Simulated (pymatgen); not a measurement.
# AlNi₃: powder lines of still and of vibrating atoms

AlNi₃ (space group Pm3̄m, No. 221); a = 3.523 Å (computed by DFT). The lines were computed for Mo Kα₁ radiation (0.7093 Å) by kinematic theory, once with the atoms at rest and then with B factors that average 0.33 Å², 0.67 Å² and 1.34 Å². Each pattern is scaled to its strongest line; the right panel compares each line with its height for atoms at rest, relative to the line at the lowest angle.

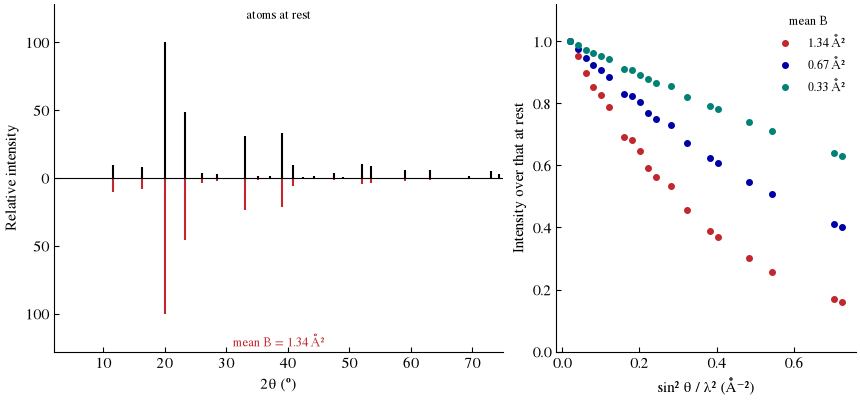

Thermal motion leaves every line where it is and weakens it by exp(−2B sin² θ/λ²), the more the higher the angle. (442) at 74.31°, the line at the highest angle that all runs share, keeps 16 % of its intensity when B averages 1.34 Å², measured against (100) at 11.55°. The formula with that mean B gives 15 %.

What the underlying runs cost (pymatgen, X-ray powder pattern, AlNi3): 4 runs, 1.3 s each, on 1 thread of Arm Neoverse V2, shared host.
